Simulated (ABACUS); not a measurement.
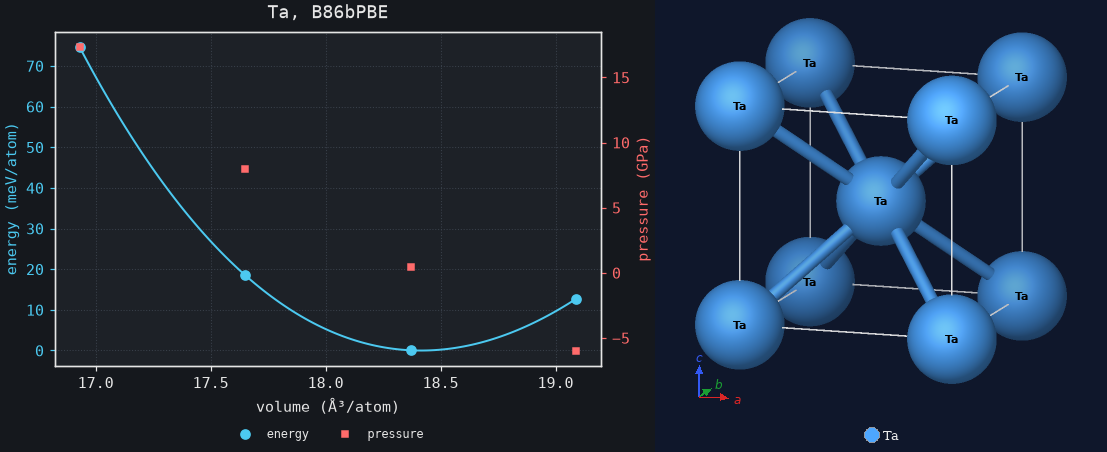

The plot gives the computed energy and pressure against volume for Ta, space group Im-3m (No. 229). The conventional cell is drawn beside the plot.

The given structure:
```yaml
crystal:
  lattice:
    - [-1.65128, 1.65128, 1.65128]
    - [1.65128, -1.65128, 1.65128]
    - [1.65128, 1.65128, -1.65128]
  atoms:
    - { symbol: Ta, position: [0.00000, 0.00000, 0.00000] }
```

How it was computed, with ABACUS 3.10.1: DFT in plane waves or numerical atomic orbitals with pseudopotentials, no spin polarisation; energies at scaled volumes of the given cell, shape and fractions fixed, counted from the fit's minimum, third-order Birch-Murnaghan fit. Level: B86bPBE.

```json
{"setting": "k mesh", "value": "9×9×9"}
{"setting": "occupations", "value": "Fermi–Dirac"}
{"setting": "smearing width", "value": "0.05 eV"}
{"setting": "potentials", "value": "unnamed-code NC PBE"}
{"setting": "wave cutoff", "value": "1007 eV"}
{"setting": "density cutoff", "value": "4027 eV"}
{"setting": "program settings", "value": "basis pw"}
```

### What equilibrium volume and bulk modulus follow from the curve?

A third-order Birch–Murnaghan fit gives V0 = 18.41 Å³/atom, B0 = 175 GPa and B′ = 3.8.

### Read off the course of the pressure.

It falls from 17.34 GPa at volume 16.93 Å³/atom to −5.97 GPa at 19.09 Å³/atom, and changes sign near 18.42 Å³/atom.

The computed values:

| volume (Å³/atom) | energy (meV/atom) | pressure (GPa) |
| --- | --- | --- |
| 16.93 | 74.64 | 17.34 |
| 17.65 | 18.52 | 7.98 |
| 18.37 | 0.06 | 0.45 |
| 19.09 | 12.77 | −5.97 |

Timing: 5 timed runs behind this (B86bPBE equation of state) took 2.3 to 13 s of wall time each (median 3.5 s), on 4 MPI ranks of Intel Xeon Platinum 8375C (Ice Lake). Launch command: `OMP_NUM_THREADS=1 mpirun -np 4 abacus > log`. The hosts were shared with other jobs.
